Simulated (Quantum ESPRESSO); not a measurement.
# Zr L₃ ELNES/XANES of ZrCl (P-3m1) from DFT, part 2 of 3

Aim: the near-edge shape at the Zr L₃ edge of ZrCl (P-3m1), and what the core hole does to it.

Quantum ESPRESSO 7.5; X-ray absorption near-edge structure, plane-wave PAW PBEsol, one-electron final states by a Lanczos continued fraction.

So far. Step 2 (The field without a hole): The mesh shows no gap, so the system is treated as a metal and the core electron is put at the Fermi level (neutral cell). Step 3 (Spectrum without a core hole, Zr atom 1): Main maxima below 30 eV (height): 3.6 eV (2.91) and 10.6 eV (0.78). At an L edge the dipole rule selects empty d (and weakly s) states on the absorber, and the strong line at the onset measures the empty part of its d band.

## (6) Supercell with XCH, Zr atom 1

Level of this step: plane-wave PAW DFT, PBEsol, scalar-relativistic, self-consistent field (Quantum ESPRESSO).

The holes are 5.8 Å apart. The excited electron is kept in the cell, where it fills the lowest empty states and screens the hole.

scf.in reads:

```
&control
   calculation='scf', prefix='x', pseudo_dir='../pp', outdir='tmp', tprnfor=.true.
/
&system
   ibrav=0, nat=12, ntyp=3, nbnd=71
   ecutwfc=46, ecutrho=350
   occupations='smearing', smearing='mv', degauss=0.015
/
&electrons
   conv_thr=1.2e-07, electron_maxstep=120
   mixing_beta=0.5
/
ATOMIC_SPECIES
Zr0 1.0 Zr.pbesol-spn-kjpaw-2pch.UPF
Zr 1.0 Zr.pbesol-spn-kjpaw.UPF
Cl 1.0 Cl.pbesol-nl-kjpaw.UPF
CELL_PARAMETERS angstrom
  5.02081657 2.89876980 0.00000000
  0.00000000 -5.79753960 0.00000000
  0.00000000 0.00000000 -9.56814730
ATOMIC_POSITIONS crystal
Zr0  0.00000000 0.66666667 0.63112519
Zr   0.33333333 0.33333333 0.63112519
Zr   0.66666667 0.00000000 0.63112519
Zr   0.33333333 0.00000000 0.36887481
Zr   0.66666667 0.66666667 0.36887481
Zr   0.00000000 0.33333333 0.36887481
Cl   0.00000000 0.66666667 0.18094830
Cl   0.33333333 0.33333333 0.18094830
Cl   0.66666667 0.00000000 0.18094830
Cl   0.33333333 0.00000000 0.81905170
Cl   0.66666667 0.66666667 0.81905170
Cl   0.00000000 0.33333333 0.81905170
K_POINTS automatic
5 5 3 0 0 0
```

Command:

```sh
$ OMP_NUM_THREADS=1 mpirun --oversubscribe --bind-to none -np 4 pw.x -nk 4 -in scf.in > scf.out
```

Log:

```text
     [... banner and references ...]
[banner, memory and clock lines left out]
using ibrav=0 with symmetry is DISCOURAGED, use correct ibrav instead

     G-vector sticks info

     bravais-lattice index     =            0
     lattice parameter (alat)  =      10.9558  a.u.
     unit-cell volume          =    1879.5009 (a.u.)^3
     number of atoms/cell      =           12
     number of atomic types    =            3
     number of electrons       =       115.00
     number of Kohn-Sham states=           71
     kinetic-energy cutoff     =      46.0000  Ry
     charge density cutoff     =     350.0000  Ry
     scf convergence threshold =      1.2E-07
     mixing beta               =       0.5000
     number of iterations used =            8  plain     mixing
     Exchange-correlation= SLA  PW   PSX  PSC
                           (   1   4  10   8   0   0   0)

     celldm(1)=  10.955762  celldm(2)=   0.000000  celldm(3)=   0.000000
     celldm(4)=   0.000000  celldm(5)=   0.000000  celldm(6)=   0.000000

     crystal axes: (cart. coord. in units of alat)
               a(1) = (   0.866025   0.500000   0.000000 )
               a(2) = (   0.000000  -1.000000   0.000000 )
               a(3) = (   0.000000   0.000000  -1.650381 )

     reciprocal axes: (cart. coord. in units 2 pi/alat)
               b(1) = (  1.154701  0.000000  0.000000 )
               b(2) = (  0.577350 -1.000000  0.000000 )
               b(3) = (  0.000000  0.000000 -0.605921 )

     PseudoPot. #1 for Zr:     Pseudo is Projector augmented-wave + core cor, Zval = 13.0

     PseudoPot. #2 for Zr:     Pseudo is Projector augmented-wave + core cor, Zval = 12.0

[...]
Davidson diagonalization with overlap
     ethr =  7.28E-10,  avg # of iterations =  1.8

     End of self-consistent calculation

          k = 0.0000 0.0000 0.0000 (  9909 PWs)   bands (ev):

   -43.8675 -39.5559 -39.4947 -39.4853 -39.4406 -39.4406 -21.0361 -20.9655
   -20.9655 -17.8811 -17.7841 -17.7774 -17.7774 -17.6693 -17.6319 -17.6319
   -17.5070 -17.5070 -17.4732 -17.4643 -17.4174 -17.4174 -17.2838 -17.2838
[...]
6.9849   8.1039   8.1210   8.1210   8.6613   8.6613   8.7588   8.8202
     9.9584   9.9584   9.9875  10.3490  10.3490  10.4297  10.4297  10.5430
    10.5430  11.8619  11.8620  12.2243  12.5315  12.5316  12.7128

     [... bands of 11 further k-points ...]

     the Fermi energy is     9.5488 ev

!    total energy              =   -2296.91049592 Ry
     total all-electron energy =    -48527.456660 Ry
     estimated scf accuracy    <       0.00000005 Ry
     smearing contrib. (-TS)   =      -0.00343885 Ry
     internal energy E=F+TS    =   -2296.90705707 Ry

     The total energy is F=E-TS. E is the sum of the following terms:
     one-electron contribution =    -330.08747952 Ry
     hartree contribution      =     214.65898233 Ry
     xc contribution           =    -148.40602133 Ry
     ewald contribution        =    -516.52501716 Ry
     one-center paw contrib.   =   -1516.54752138 Ry

     convergence has been achieved in  12 iterations

     Forces acting on atoms (cartesian axes, Ry/au):

     atom    1 type  1   force =     0.00000000    0.00000000    0.00164617
     atom    2 type  2   force =     0.00000000    0.00000000   -0.02043083
     atom    3 type  2   force =    -0.00000000    0.00000000   -0.02043083
[...]
atom   11 type  3   force =     0.00662523    0.00382508    0.02613252
     atom   12 type  3   force =     0.00000000   -0.00765015    0.02613252

     Total force =     0.062112     Total SCF correction =     0.000649

     XML data file, charge density, pseudopotentials, collected wavefunctions
```

Run time: 68 s. Hardware: 4 MPI ranks of Arm Neoverse V2, shared host; peak memory 0.42 GiB.

Energy with the hole: -660249.683 eV, cores included.

## (7) Spectrum with XCH, Zr atom 1

The Lanczos recursion gives the spectrum without computing empty bands; each polarisation needs a run of its own on the full k mesh. xe0 is set between filled and empty states, and states below it are cut, here at the Fermi level, which holds the excited electron. The file of filecore holds the core orbital, taken from the hole-free data set.

xspectra.in reads:

```
&input_xspectra
   calculation='xanes_dipole', edge='L3'
   prefix='x', outdir='tmp', xiabs=1, xe0=9.5488
   xonly_plot=.false., x_save_file='xanes.sav'
   xniter=3000, xcheck_conv=20, xerror=0.005
   xcoordcrys=.false., xepsilon(1)=1, xepsilon(2)=0, xepsilon(3)=0
/
&plot
   xnepoint=413, xemin=-10, xemax=45, terminator=.true., cut_occ_states=.true.
   xgamma=0.4
/
&pseudos
   filecore='../Zr.wfc'
/
&cut_occ
   cut_desmooth=0.1, cut_stepl=0.05, cut_stepu=0.05, cut_ierror=1e-5
/
5 5 3 0 0 0
```

xspectra_1.in, as its differences from xspectra.in of step 7:

```diff
@@ -5,3 +5,3 @@
    xniter=3000, xcheck_conv=20, xerror=0.005
-   xcoordcrys=.false., xepsilon(1)=1, xepsilon(2)=0, xepsilon(3)=0
+   xcoordcrys=.false., xepsilon(1)=0, xepsilon(2)=0, xepsilon(3)=1
 /
```

Command:

```sh
$ OMP_NUM_THREADS=1 mpirun --oversubscribe --bind-to none -np 4 xspectra.x -nk 4 -in xspectra.in > xspectra.out
```

Log:

```text
     [... banner and references ...]
Reading input_file

     calculation: xanes_dipole

     xepsilon  [cartesian coordinates]:   1.000000   0.000000   0.000000

     xonly_plot: FALSE
        => complete calculation: Lanczos + spectrum plot

     filecore (core-wavefunction file): ../Zr.wfc

     main plot parameters:
        cut_occ_states: TRUE
        gamma_mode:  constant
        -> using xgamma [eV]:  0.40
        xemin [eV]: -10.00
        xemax [eV]:  45.00
        xnepoint:  413
        xe0 [eV]:   9.548800 (energy zero read in input file)

     WARNING: variable ef_r is obsolete

                      Reading SCF save directory: x.save

     tmp/x.save/

     Exchange-correlation= PBESOL
                           (   1   4  10   8   0   0   0)

     G-vector sticks info

                           Getting the Fermi energy

     From SCF save directory:
        ehomo [eV]:    9.8782 (highest occupied level)
        elumo [eV]:    9.9325 (lowest occupied level)
        ef    [eV]:    9.8782

     -> ef (in eV) will be written in x_save_file

                           Energy zero of the spectrum

     -> ef will NOT be used as energy zero of the spectrum
       (because xe0 read in input file)

     G-vector sticks info

     bravais-lattice index     =            0
     lattice parameter (alat)  =      10.9558  a.u.
     unit-cell volume          =    1879.5009 (a.u.)^3
     number of atoms/cell      =           12
     number of atomic types    =            3
     number of electrons       =       115.00
     number of Kohn-Sham states=           71
     kinetic-energy cutoff     =      46.0000  Ry
     charge density cutoff     =     350.0000  Ry
     Exchange-correlation= PBESOL
                           (   1   4  10   8   0   0   0)

     celldm(1)=  10.955762  celldm(2)=   0.000000  celldm(3)=   0.000000
     celldm(4)=   0.000000  celldm(5)=   0.000000  celldm(6)=   0.000000

     crystal axes: (cart. coord. in units of alat)
               a(1) = (   0.866025   0.500000   0.000000 )
               a(2) = (   0.000000  -1.000000   0.000000 )
               a(3) = (   0.000000   0.000000  -1.650381 )

     reciprocal axes: (cart. coord. in units 2 pi/alat)
               b(1) = (  1.154701  0.000000  0.000000 )
               b(2) = (  0.577350 -1.000000  0.000000 )
               b(3) = (  0.000000  0.000000 -0.605921 )

     PseudoPot. #1 for Zr:     Pseudo is Projector augmented-wave + core cor, Zval = 13.0

     PseudoPot. #2 for Zr:     Pseudo is Projector augmented-wave + core cor, Zval = 12.0

     PseudoPot. #3 for Cl:     Pseudo is Projector augmented-wave + core cor, Zval =  7.0

     atomic species   valence    mass     pseudopotential
     Zr0              13.00     1.00000     Zr( 1.00)
     Zr               12.00     1.00000     Zr( 1.00)
     Cl                7.00     1.00000     Cl( 1.00)

      6 Sym. Ops. (no inversion) found

   Cartesian axes

     site n.     atom                  positions (alat units)
         1        Zr0    tau(   1) = (   0.0000000  -0.6666667  -1.0415968  )
         2        Zr     tau(   2) = (   0.2886751  -0.1666667  -1.0415968  )
         3        Zr     tau(   3) = (   0.5773503   0.3333333  -1.0415968  )
         4        Zr     tau(   4) = (   0.2886751   0.1666667  -0.6087839  )
         5        Zr     tau(   5) = (   0.5773503  -0.3333333  -0.6087839  )
         6        Zr     tau(   6) = (   0.0000000  -0.3333333  -0.6087839  )
         7        Cl     tau(   7) = (   0.0000000  -0.6666667  -0.2986336  )
         8        Cl     tau(   8) = (   0.2886751  -0.1666667  -0.2986336  )
         9        Cl     tau(   9) = (   0.5773503   0.3333333  -0.2986336  )
        10        Cl     tau(  10) = (   0.2886751   0.1666667  -1.3517471  )
        11        Cl     tau(  11) = (   0.5773503  -0.3333333  -1.3517471  )
        12        Cl     tau(  12) = (   0.0000000  -0.3333333  -1.3517471  )

     number of k points=    75  Marzari-Vanderbilt smearing, width (Ry)=  0.0150
[...]
k(    5) = (   0.1154701  -0.2000000  -0.2019736), wk =   0.0266667
[...]
k(   73) = (   1.3856406  -0.8000000   0.0000000), wk =   0.0266667
        k(   74) = (   1.3856406  -0.8000000  -0.2019736), wk =   0.0266667
        k(   75) = (   1.3856406  -0.8000000  -0.4039472), wk =   0.0266667

     Dense  grid:   207959 G-vectors     FFT dimensions: (  72,  72, 108)

     Smooth grid:    79297 G-vectors     FFT dimensions: (  48,  48,  80)

     The potential is recalculated from file :
     tmp/x.save/charge-density

     Starting wfcs are  102 atomic wfcs
     Checking if some PAW data can be deallocated...

               Reading core wavefunction file for the absorbing atom

     ../Zr.wfc successfully read

                              Attributing the PAW radii
                     for the absorbing atom [units: Bohr radius]

        PAW proj 1: r_paw(l= 0)= 1.95  (1.5*r_cut)
        PAW proj 2: r_paw(l= 0)= 1.95  (1.5*r_cut)
        PAW proj 3: r_paw(l= 1)= 2.25  (1.5*r_cut)
        PAW proj 4: r_paw(l= 1)= 2.25  (1.5*r_cut)
        PAW proj 5: r_paw(l= 2)= 2.40  (1.5*r_cut)
        PAW proj 6: r_paw(l= 2)= 2.40  (1.5*r_cut)

        NB: The calculation will not necessary use all these r_paw values.
            - For a edge in the electric-dipole approximation,
              only the r_paw(l=1) values are used.
            - For a K edge in the electric-quadrupole approximation,
              only the r_paw(l=2) values are used.

            - For a L2 or L3 edge in the electric-quadrupole approximation,

              all projectors (s, p and d) are used.

                          Starting XANES calculation
                     in the electric dipole approximation
     Method of calculation based on the Lanczos recursion algorithm
        - STEP 1: Construction of a kpoint-dependent Lanczos basis,
          in which the Hamiltonian is tridiagonal (each 'iter'
          corresponds to the calculation of one more Lanczos vector)
        - STEP 2: Calculation of the cross-section as a continued fraction
          averaged over the k-points.

     ... Begin STEP 1 ...

        Radial transition matrix element(s) used in the calculation of the
        initial vector of the Lanczos basis (|tilde{phi}_abs> normalized)
l =  2    Radial matrix element proj. ( 1)=    0.03011818
l =  2    Radial matrix element proj. ( 2)=    0.03589613
l =  0    Radial matrix element proj. ( 1)=    0.00969368
l =  0    Radial matrix element proj. ( 2)=    0.01109898
NB: the    19 k-point are not all listed below because npool=  4

               Lanczos Number                 1  of            4

        |-------------------------------------------------------------
        ! k-point #     1:  ( 0.0000,  0.0000,  0.0000),  0.0267,   1
        |-------------------------------------------------------------
        |   Norm of the initial Lanczos vector: 0.21148372E-01
        |   Estimated error at iter     20:   1.00604571
        |   Estimated error at iter     40:   0.24843609
        |   Estimated error at iter     60:   0.22753418
        |   Estimated error at iter     80:   0.28617485
        |   Estimated error at iter    100:   0.23706474
[...]
!   => CONVERGED at iter    520 with error=  0.00429724
        |-------------------------------------------------------------
        ! k-point #     2:  ( 0.0000,  0.0000, -0.2020),  0.0267,   1
        |-------------------------------------------------------------
        |   Norm of the initial Lanczos vector: 0.21148345E-01
[...]
|   Estimated error at iter    440:   0.00891460
        |   Estimated error at iter    460:   0.00783579
        |   Estimated error at iter    480:   0.01677918
        !   => CONVERGED at iter    500 with error=  0.00469096
        |-------------------------------------------------------------
     [... 73 further k-points ...]
        ! k-point #    19:  ( 0.3464, -0.2000,  0.0000),  0.0267,   1
        |-------------------------------------------------------------
        |   Norm of the initial Lanczos vector: 0.21148475E-01

     Results of STEP 1 successfully written in x_save_file
     x_save_file name:
     ->  xanes.sav
     x_save_file version:  2

     ... End STEP 1 ...

     ... Begin STEP 2 ...

     The spectrum is calculated using the following parameters:
        xe0 [eV]:    9.5488
        the occupied states are elimintate from the spectrum
        xemin [eV]: -10.00
        xemax [eV]:  45.00
        xnepoint:  413
        constant broadening parameter [eV]:    0.400
        Core level energy [eV]:  -2223.
         (from electron binding energy of neutral atoms in X-ray data booklet)

     Cross-section successfully written in xanes.dat

     ... End STEP 2 ...

                                END JOB XSpectra
```

Run time: 9.9 min. Hardware: 4 MPI ranks; peak memory 0.27 GiB; 40 min of CPU time.

The Zr L₃ spectrum, Zr atom 1, excited-electron core hole (neutral cell) (energy from the energy zero of the input (xe0, at the border of filled and empty states); intensity scaled to a mean of 1 over the first 20 eV; folded afterwards to Lorentzian half width 0.79 eV up to 4 eV, rising linearly to 1.75 eV at 25 eV; the points at xe0, where the cut of filled states can leave a spike, are interpolated; polarised curves are means over the symmetry-equivalent atoms):

| E (eV) | isotropic | ε ⊥ c | ε ∥ c |
| --- | --- | --- | --- |
| -2.0 | 0.28 | 0.28 | 0.28 |
| -0.5 | 0.86 | 0.87 | 0.84 |
| 1.0 | 2.37 | 2.32 | 2.45 |
| 2.5 | 2.87 | 2.81 | 2.99 |
| 4.0 | 1.64 | 1.67 | 1.59 |
| 5.5 | 0.77 | 0.79 | 0.72 |
| 7.0 | 0.64 | 0.63 | 0.67 |
| 8.5 | 0.66 | 0.65 | 0.68 |
| 10.0 | 0.70 | 0.72 | 0.65 |
| 11.5 | 0.70 | 0.70 | 0.68 |
| 13.0 | 0.61 | 0.60 | 0.62 |
| 14.5 | 0.51 | 0.51 | 0.51 |
| 16.0 | 0.51 | 0.52 | 0.50 |
| 17.5 | 0.54 | 0.55 | 0.52 |
| 19.0 | 0.57 | 0.57 | 0.56 |
| 20.5 | 0.56 | 0.55 | 0.57 |
| 22.0 | 0.55 | 0.54 | 0.57 |
| 23.5 | 0.54 | 0.53 | 0.55 |
| 25.0 | 0.51 | 0.50 | 0.51 |
| 26.5 | 0.49 | 0.49 | 0.48 |
| 28.0 | 0.49 | 0.49 | 0.48 |
| 29.5 | 0.50 | 0.50 | 0.51 |
| 31.0 | 0.51 | 0.51 | 0.52 |

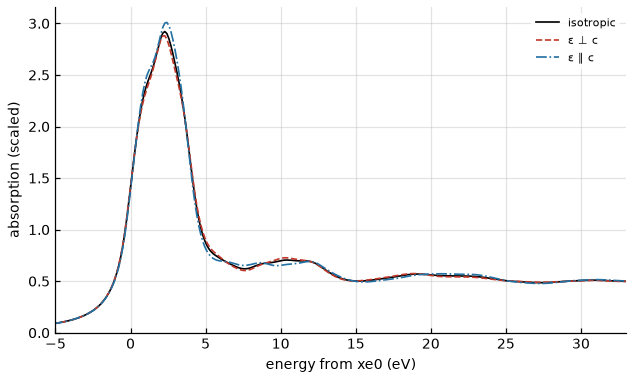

The Zr L₃ edge, Zr atom 1, excited-electron core hole (neutral cell): main maxima at 2.3, 10.4 and 19.1 eV.

Main maxima below 30 eV (height): 2.3 eV (2.92), 10.4 eV (0.71) and 19.1 eV (0.57). 

## (8) The atom with a core hole

The transition-state run needs a data set with half a core electron removed.

Zr.pbesol-spn-kjpaw-2phch.ld1.in reads:

```
&input
   title='Zr', zed=40., rel=1, iswitch=3, dft='PBESOL',
   config='1s2 2s2 2p5.5 3s2 3p6 3d10 4s2 4p6 5s2 5p0 4d2.5'
/
&inputp
   file_pseudopw='Zr.pbesol-spn-kjpaw-2phch.UPF', author='',
   lpaw=.true.,
   pseudotype=3,
   lloc=-1,
   rcloc=1.5,
   which_augfun='PSQ',
   rmatch_augfun_nc=.true.,
   nlcc=.true.,
   new_core_ps=.true.,
   rcore=1.2,
   tm=.true.,
   zval=12.5,
   lgipaw_reconstruction=.true., use_paw_as_gipaw=.true.
/
6
4S  1  0  2.00  0.00  1.08  1.30  0.0
5S  2  0  2.00  0.00  1.08  1.30  0.0
4P  2  1  6.00  0.00  1.08  1.50  0.0
5P  3  1  0.00  0.00  1.08  1.50  0.0
4D  3  2  2.50  0.00  1.08  1.60  0.0
4D  3  2  0.00  0.50  1.08  1.60  0.0
```

Command:

```sh
$ ld1.x < Zr.pbesol-spn-kjpaw-2phch.ld1.in > Zr.pbesol-spn-kjpaw-2phch.ld1.out
```

Log:

```text
     [... banner and references ...]
PAW data will be used for GIPAW calculation
     --------------------------- All-electron run ----------------------------

     Zr
     scalar relativistic calculation

     atomic number is 40.00
     dft =PBESOL   lsd =0 sic =0 latt =0  beta=0.20 tr2=1.0E-14
     Exchange-correlation= PBESOL
                           (   1   4  10   8   0   0   0)
     mesh =1225 r(mesh) = 100.59681 a.u. xmin = -7.00 dx = 0.01250
     1 Ry =  13.60569312 eV, c = 137.03599908

     n l     nl                  e(Ry)          e(Ha)          e(eV)
[...]
3 2     4D   1( 2.50)       -0.31366       -0.31364       -0.00002

     eps = 5.2E-15  iter = 14

     Etot =   -7111.416685 Ry,   -3555.708343 Ha,  -96755.753089 eV
     Etotps =  -307.011451 Ry,    -153.505726 Ha,   -4177.103589 eV

     Ekin =     148.836597 Ry,      74.418299 Ha,    2025.025071 eV
     Encl =    -317.817057 Ry,    -158.908529 Ha,   -4324.121350 eV
     Ehrt =      81.895705 Ry,      40.947853 Ha,    1114.247835 eV
     Ecxc =    -219.926697 Ry,    -109.963348 Ha,   -2992.255145 eV
     (Ecc =      -4.110880 Ry,      -2.055440 Ha,     -55.931369 eV)

     ---------------------- End of pseudopotential test ----------------------
```

The job ended after 0.78 s (1 MPI rank; peak memory 0.13 GiB).

[end of part 2 of 3]

[Banner, clock and machine lines of the logs are left out without a mark of their own.]

[Logs are printed without paths, hosts, clocks, repeated set-up lines and the standing remarks that a program may print on its own settings, such as how far it seeks lower states.]

[Hosts, paths, dates, database ids (printed as entryN), source tags and the programs' standing remarks are cut or masked in the printed files.]

[Lists of maxima count a maximum above −3 eV only where it reaches 4 % of the highest in the window and stands out from its surroundings by 2 % of it (1.5 % where it reaches 55 %); shoulders and weaker maxima are passed over, and of the rest the first, up to two pre-edge ones and the few strongest are named.]
